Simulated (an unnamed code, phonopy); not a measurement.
## NaF (Villiaumite): free energy at 300 K against volume, fitted and tested on a withheld row

System: NaF (Villiaumite), 1 Na and 1 F in the cell, space group Fm-3m. From the study “NaF (Villiaumite, Fm-3m): thermal expansion from first principles”.

Method: DFT PBEsol, scalar-relativistic, plane waves, PAW (unnamed code).

Results; the value marked ? is withheld:

```csv
volume (Å³/atom),free energy at 300 K (meV/atom)
12.402,?
12.589,7.37
12.759,6.61
13.127,6.96
13.505,9.74
13.893,14.72
14.293,21.66
```

**Question.** Choose a law, fit it, and give the withheld free energy at 300 K (volume = 12.402 Å³/atom).

**Law.** Energy against volume follows the Birch–Murnaghan form, which is a polynomial in the Eulerian strain: third order, a cubic in t = (V/13.127)^(−2/3) − 1. In symbols, E = c0 + c1 t + c2 t² + c3 t³, with free energy at 300 K in meV/atom.

**Fit.** Least squares on 6 rows gives c0 = 6.9571, c1 = -85.1347, c2 = 3446.03 and c3 = 2823.78.

```csv
volume (Å³/atom),t,computed,fit,computed − fit
12.589,0.028291,7.37,7.371,-0.001
12.759,0.019137,6.61,6.610,0.000
13.127,0,6.96,6.957,0.003
13.505,-0.018748,9.74,9.746,-0.006
13.893,-0.037103,14.72,14.716,0.004
14.293,-0.055153,21.66,21.661,-0.001
```

The slope vanishes at t = 0.01217, so the minimum lies at V = 13.127 × (1 + t)^(−3/2) = 12.89 Å³/atom. There B = V d²E/dV² = (4/9)(1 + t)² (d²E/dt²) / V = 40.2 GPa.

**Prediction.** At volume = 12.402 Å³/atom, t = 0.038602, so the law predicts 8.968 meV/atom. The computed value is 8.94 meV/atom, 0.028 below the prediction. The row lies beyond the fitted rows, so this is an extrapolation. The miss is 8.7 times the rms residual of the fit, 0.003.

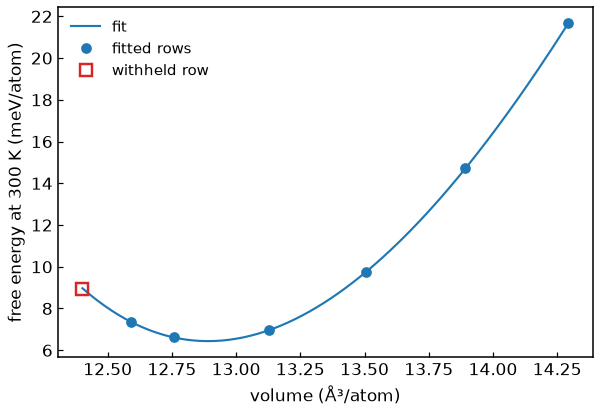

The rows, the fitted law and the withheld row.

Wall times in the study that this comes from, which may hold more runs than are used here (unnamed code, PBEsol, NaF, 2 atoms), all on 4 threads of Arm Neoverse N1, shared host:

| run | k-mesh | cutoff | q-mesh | runs | wall time |
| --- | --- | --- | --- | --- | --- |
| SCF | 6×6×6 | 420 eV | – | 1 | 0.48 s |
| cell relaxation | 8×8×8 | 420 eV | – | 2 | 1.9 to 2.1 s each |
| cell relaxation | 8×8×8 | 550 eV | – | 1 | 1.3 s |
| DFPT phonons and thermal expansion | 8×8×8 | 550 eV | 4×4×4 | 1 | 13 min |
| DFPT phonons and thermal expansion | 12×12×12 | 487.2 eV | 4×4×4 | 1 | 26 min |
| DFPT phonons and thermal expansion | 12×12×12 | 487.2 eV | 6×6×6 | 1 | 84 min |

[Logs are printed without paths, hosts, clocks, repeated set-up lines and the standing remarks that a program may print on its own settings, such as how far it seeks lower states.]

[Hosts, paths, dates, database ids (printed as entryN), source tags and the programs' standing remarks are cut or masked in the printed files.]

[A step with changed settings may run another functional than the one named; its input shows which.]
